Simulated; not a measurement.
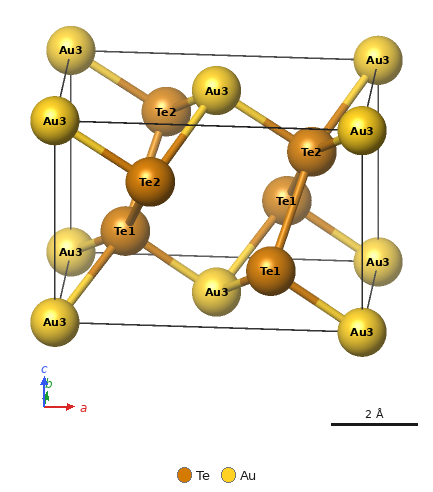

**Figure 1.** The structure (ball-and-stick view of the cell 2 times as large as that of the calculation, set on its symmetry axes, seen at an oblique angle; atoms are numbered from 1 in the order of the input). Near neighbours in the crystal (not all of them lie inside the picture): Te has 3 Au at 2.59 to 3.02 Å and 2 Te at 3.17 Å; Au has 6 Te at 2.59 to 3.02 Å.

**AuTe₂: single-point calculation**

- system: AuTe₂ (3 atoms in the cell)
- method: DFT PBE, scalar-relativistic, plane waves, PAW, no spin polarisation

The structure derives from an entry of the Crystallography Open Database. Figures and captions count atoms from 1; the log counts them from 0 in places.

**Input**
```yaml
crystal:
  lattice:
    - [3.59735, -2.2073, 0.0]
    - [3.59735, 2.2073, 0.0]
    - [-0.0033627501, 0.0, 5.0702988849]
  atoms:
    - { symbol: Te, position: [0.7032491202, 0.7032491202, 0.28833] }
    - { symbol: Te, position: [0.31065, 0.31065, 0.71167] }
    - { symbol: Au, position: [0.0, 0.0, 0.0] }
basis:
  ecutwfc: 500
  fft_grid_basis: typed
kpoints:
  mp_grid: { grid: [8, 8, 6] }
hamiltonian:
  xc: pbe
  pseudopotentials: { kind: paw }
scf:
  occupations: { method: gaussian, width: 0.05 }
output:
  forces: true
  stress: true
  eigenvalues: true
  bader: true
  write_density: true
  volumetric_format: npy
```

Hardware: 1 thread of Arm Neoverse N1, 98 GiB of memory available, shared host.

Launched with:
```bash
dft run input.yaml --threads 1 --pin off --max-ram 2560MiB --backend cpu --events-out ev --progress --plain --runs-dir out
```

**What the program printed**
```
Engine: dft, aarch64-unknown-linux-gnu
Pseudopotentials: kind: paw
Pseudopotential: Te, paw, valence charge 16, recommended cutoff 420 eV (normal), Te.paw
Pseudopotential: Au, paw, valence charge 19, recommended cutoff 420 eV (normal), Au.paw
Functional definition: PBE
  parameter kappa = 0.804
  parameter beta = 0.06672455060314922
  exchange = pbe_x(kappa = kappa, mu = beta*pi^2/3)
  correlation = pbe_c(beta = beta)
Crystal: 3 atoms, lattice volume = 80.521 Å³
Basis set: ecut = 500 eV, 2011 PW (Γ), exchange–correlation on 64×64×80 points (8 copies of the dense FFT grid, shifted against one another)
Bands: 31, of which v1, the nominal top of the filled ones, is band 26 counted from 1 (25 counted from 0)
Symmetry: 2 space group operations
Space group: Cm (ITA 8), of the structure as read, at distance tolerance 4.3e-5 Å
k-points: 114 of 384 (time reversal used)
Non-local potential: Te, projectors of the file, l = 0: 2, l = 1: 2, l = 2: 2, l = 3: 2
Non-local potential: Au, projectors of the file, l = 0: 3, l = 1: 2, l = 2: 2, l = 3: 1
PAW form: soft (Blöchl's): semilocal exchange-correlation on the pseudo side does not see the compensation charge
PAW one-centre angular grid: Te, 590 points (default); XC on 64 Gauss nodes
PAW one-centre angular grid: Au, 590 points (default); XC on 64 Gauss nodes
Initial density: superposition of atomic densities (neutral atoms: chi_scale 0, normalization atom), corrected by the library's trained network
Initial wavefunctions: pseudopotential atomic-orbital guess
Functional: x = pbe(κ = 0.804, μ = 0.2195149727645171), c = pbe(β = 0.06672455060314922)
SCF iter   1: F=—  HF=-27109.383510 eV  |F-HF|=—  |Δ(HF+E_count)|=         —  Δρ=1.69e-3  dr2=1.64e-3  ethr=1.77e-3  ⟨swp⟩=7.1  Hψ=15796  notcnv=0
preconditioner: auto → LDOS  [metal: Δε(μ)=0.019 eV  Ē_g=9.311 eV  σ=0.050 eV  W_gap=0.21  n_scr=22 (ndim 8)  ℏωp=19.8 eV  f_vac=0.014  D(μ)=1.46/eV (n_scr^D=8)  β→1.0]
SCF iter   2: F=—  HF=-27109.384253 eV  |F-HF|=—  |Δ(HF+E_count)|=   7.43e-4  Δρ=6.20e-4  dr2=3.22e-4  ethr=3.21e-6  ⟨swp⟩=2.8  Hψ=7847  notcnv=0  defer=57
SCF iter   3: F=—  HF=-27109.384165 eV  |F-HF|=—  |Δ(HF+E_count)|=   8.82e-5  Δρ=1.79e-4  dr2=2.61e-5  ethr=6.31e-7  ⟨swp⟩=2.0  Hψ=6202  notcnv=0  defer=57
SCF iter   4: F=—  HF=-27109.384162 eV  |F-HF|=—  |Δ(HF+E_count)|=   3.19e-6  Δρ=6.05e-5  dr2=2.58e-6  ethr=5.12e-8  ⟨swp⟩=2.0  Hψ=5859  notcnv=0  defer=57
SCF iter   5: F=—  HF=-27109.384161 eV  |F-HF|=—  |Δ(HF+E_count)|=   1.93e-7  Δρ=1.25e-5  dr2=1.01e-7  ethr=5.05e-9  ⟨swp⟩=2.0  Hψ=5863  notcnv=0  defer=57
SCF iter   6: F=-27109.384161 eV  HF=-27109.384161 eV  |F-HF|=6.17e-9  |Δ(HF+E_count)|=   2.94e-8  Δρ=3.84e-6  dr2=1.28e-8  ethr=1.96e-10  ⟨swp⟩=9.0  Hψ=15861  notcnv=0
SCF 1 converged in 6 iterations: F = -27109.384161 eV  dr2 = 1.28e-8
  greatest PAW one-centre occupation: 1.000 electrons in one spin orbital (limit 2), on the Au atom at site 2 (counted from 0), in its partial waves of l = 0
SCF converged after 6 iterations
Free energy (F): -27109.384161 eV
Harris-Foulkes:  -27109.384161 eV  (|F-HF|=6.17e-9)
Internal energy: -27109.382358 eV  (E = F + TS)
E sigma→0 (E₀):  -27109.383260 eV
Entropy (-TS):   -0.001803 eV (-0.601 meV/atom)
Fermi energy:    12.131745 eV
--- Per-component energies (eV) ---
  E_band       = -808.058979
  E_kinetic    = 965.775149
  E_local      = -4742.946688  (includes V_loc(G=0)·N_el)
  E_nonlocal   = -548.105219
  E_hartree    = 2560.795403
  E_xc         = -476.966828
  E_vxc        = -483.983848  (∫ρ·V_xc dr)
  E_paw        = -19030.516036  (= ΣΔE_a)
  E_vpaw       = -1120.394229  (= ΣTr[D̂ρ^β])
  E_aug_tail   = 0.000634  (compensation charges beyond the density's cutoff)
  E_ewald      = -5837.418774
  E_smearing   = -0.001803  (= −TS)
  E_closure    = -0.000000  (closes the sum)
  Σ components = -27109.384161   (vs F -27109.384161, Δ=0.00e0)
--- Forces (eV/Å), atoms counted from 1 ---
  atom   1  Te    -0.61767074    -0.00000000     0.49012402
  atom   2  Te     0.09400451     0.00000000    -0.24509665
  atom   3  Au     0.52375381     0.00000000    -0.24511810
  max |Σ_I F_I| component: 9.07e-5 eV/Å
--- Stress (GPa, compression-positive) ---
        5.128493       0.000000      -2.179368
        0.000000      -0.056016      -0.000000
       -2.179369      -0.000000       2.543876
  P = ⅓ Tr σ = 2.5388 GPa (25.388 kbar)
--- Band table (eV; the first three rows and the last of 114) ---
  k-point 0: bands = ["-93.8973", "-45.5087", "-45.2569", "-45.2296", "-25.3242", "-25.3111", "-25.2932", "-25.2760", "-25.2745", "-25.2617", "-25.2588", "-25.2515", "-25.2478", "-25.2338", "-1.3258", "2.0143", "5.7247", "6.3834", "6.4758", "7.6364", "7.6739", "8.5635", "10.9204", "10.9331", "12.2400", "12.2536", "12.9048", "14.8531", "15.0390", "16.6414", "19.3909"]
  k-point 1: bands = ["-93.8973", "-45.5088", "-45.2569", "-45.2296", "-25.3231", "-25.3109", "-25.2934", "-25.2775", "-25.2743", "-25.2615", "-25.2594", "-25.2513", "-25.2472", "-25.2342", "-1.1894", "1.5963", "6.0748", "6.4595", "6.5261", "7.6242", "7.6854", "8.6419", "10.6395", "10.8802", "12.0892", "12.5462", "12.7372", "14.6570", "15.7847", "16.5706", "18.7643"]
  k-point 2: bands = ["-93.8973", "-45.5088", "-45.2569", "-45.2296", "-25.3206", "-25.3104", "-25.2937", "-25.2806", "-25.2738", "-25.2613", "-25.2603", "-25.2509", "-25.2462", "-25.2348", "-0.7950", "0.7674", "6.2760", "6.6352", "6.9623", "7.6001", "7.7338", "8.9984", "10.2152", "10.7663", "11.0915", "12.9793", "13.0023", "15.2823", "16.4719", "16.4997", "17.7135"]
  k-point 113: bands = ["-93.8973", "-45.5094", "-45.2571", "-45.2298", "-25.3195", "-25.3099", "-25.2939", "-25.2808", "-25.2732", "-25.2597", "-25.2588", "-25.2495", "-25.2478", "-25.2352", "0.1360", "1.1892", "6.0749", "6.7610", "6.8278", "7.0092", "7.6715", "7.7464", "8.1560", "10.1404", "10.5566", "10.5801", "11.7402", "16.7444", "17.6435", "19.4503", "20.1924"]
--- Bader charges: 3 sites ---
  site symbol  charge [e]  shift [e]
     0     Te      0.1764     0.0005
     1     Te      0.1566     0.0002
     2     Au     -0.3330     0.0007
  estimated error of the sums over rays = 3.7e-4 e
```

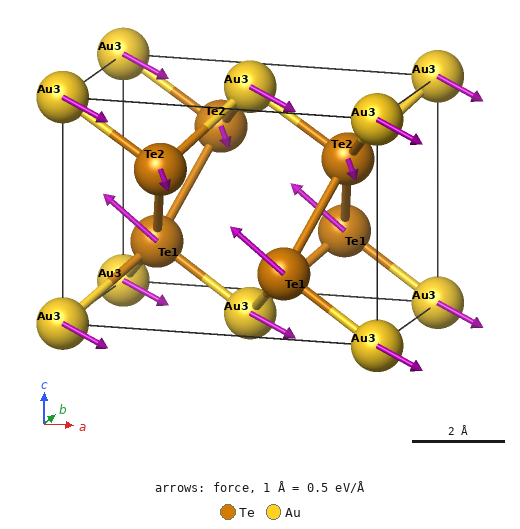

**Figure 2.** Forces on the atoms as pink arrows (ball-and-stick view of the cell 2 times as large as that of the calculation, set on its symmetry axes, seen slightly off an axis; atoms are numbered from 1 in the order of the input). The largest act on Te1 (0.79 eV/Å); Au3 (0.58 eV/Å); Te2 (0.26 eV/Å). The geometry is not a stationary point of this energy.

**Key numbers**

```json
{"quantity": "outcome", "value": "converged"}
{"quantity": "space group (tolerance 0.01 Å)", "value": "Cm (8)"}
{"quantity": "electrons treated", "value": "51"}
{"quantity": "free energy", "value": "−27109.3842 eV"}
{"quantity": "Fermi energy", "value": "12.132 eV"}
{"quantity": "gap on the k-point mesh", "value": "none (metallic)"}
{"quantity": "pressure", "value": "2.54 GPa"}
{"quantity": "largest force (length of the vector)", "value": "0.789 eV/Å"}
{"quantity": "wall time", "value": "86 s"}
{"quantity": "peak memory", "value": "0.5 GiB"}
```

**Remarks**

Spin–orbit coupling is left out, which matters for Au.
